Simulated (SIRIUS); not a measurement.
System: Os, space group P6_3/mmc (No. 194).

Starting cell:
```
Os
1.0
     2.73410    0.00000    0.00000
    -1.36705    2.36780    0.00000
     0.00000    0.00000    4.31970
Os
2
Direct
  0.66667 0.33333 0.75000
  0.33333 0.66667 0.25000
```

Calculation (SIRIUS 7.12.0): all-electron LAPW DFT, no spin polarisation; energies at scaled volumes of the given cell, shape and fractions fixed, counted from the fit's minimum, third-order Birch-Murnaghan fit. Level: RPBE.

k mesh 11×11×6; occupations Fermi–Dirac; smearing width 0.05 eV; potentials all electron FP LAPW; program settings basis apw+lo standard, gk cutoff 3.79 1/bohr, pw cutoff 20 1/bohr.

Describe the result: the energy against volume. The volume takes the values 13.14, 13.42, 13.70, 13.98, 14.26, 14.54, 14.82 Å³/atom.

A third-order Birch–Murnaghan fit gives V0 = 14.43 Å³/atom, B0 = 383 GPa and B′ = 4.8. The energy is 163 meV/atom at volume 13.14 Å³/atom and 12 meV/atom at 14.82 Å³/atom; the lowest computed point is at volume 14.54 Å³/atom (1 meV/atom), in a single well.

```tsv
volume (Å³/atom)	energy (meV/atom)
13.14	163
13.42	96
13.70	48
13.98	17
14.26	2
14.54	1
14.82	12
```

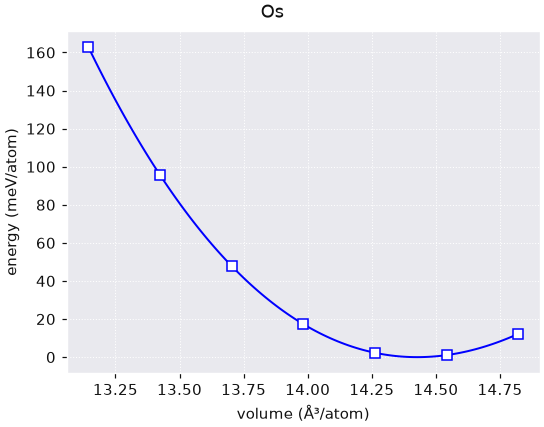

Limits of the calculation: shape and atomic fractions are frozen while scaling, which makes layered, chain and framework solids too stiff.

Cost: the RPBE equation of state behind this (2 atoms in its input) took 12 min on one thread of Arm Neoverse V1. The host was shared, so the time is rough.
